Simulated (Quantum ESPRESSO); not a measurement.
# The K absorption edge of Al with and without a core hole

Aluminum (Al) in the cubic space group Fm3̄m; a = 4.050 Å. The absorbing Al atom has 12 Al at 2.86 Å as nearest neighbours. Quantum ESPRESSO's XSpectra gave the spectrum, with LDA and dipole transitions into the empty bands. Each line is drawn as a Lorentzian of 0.4 eV half width that widens to 1.75 eV at 25 eV.

Both curves are for the same site and scaled to the same mean over the first 20 eV, so a change of the whole doesn't show. Each counts energy from its own Fermi level.

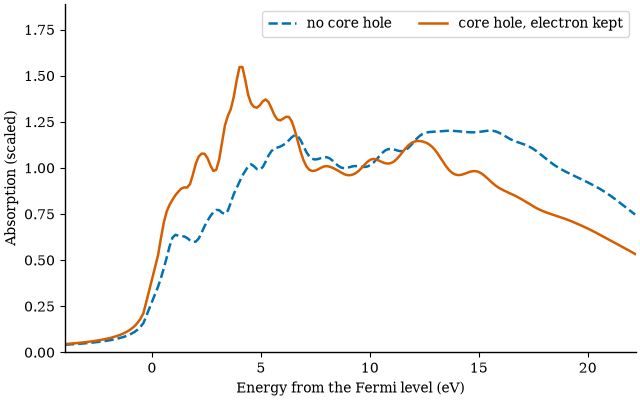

With the hole, the first 6 eV of the scaled curve hold 42 % more weight than without it. Point by point the curves differ by up to 40 % of the greatest height. A core hole attracts the excited electron and pulls the empty states of its atom down. The holes repeat every 5.7 Å, close enough that they may still act on each other. Part of the fall towards the end of the range may be lost weight, since the method's partial waves grow incomplete there.

Unless a measurement is named, the values are calculated.

Measured cost of the runs behind these results (LDA, Al, cutoff 40 Ry), all on 4 MPI ranks of Arm Neoverse V2, shared host:

| program | run | atoms | k-mesh | core hole | wall time |
| --- | --- | --- | --- | --- | --- |
| Quantum ESPRESSO's pw.x | SCF | 1 | 11×11×11 | – | 1.2 s |
| Quantum ESPRESSO's xspectra.x | absorption spectrum | 1 | 12×12×12 | – | 14 s |
| Quantum ESPRESSO's pw.x | SCF | 8 | 6×6×6 | XCH | 5.4 s |
| Quantum ESPRESSO's xspectra.x | absorption spectrum | 8 | 6×6×6 | XCH | 47 s |

Each time is that of one step. Some steps read the files of earlier runs, which need not all be listed here.

[This study's Quantum ESPRESSO runs used version 7.5.]
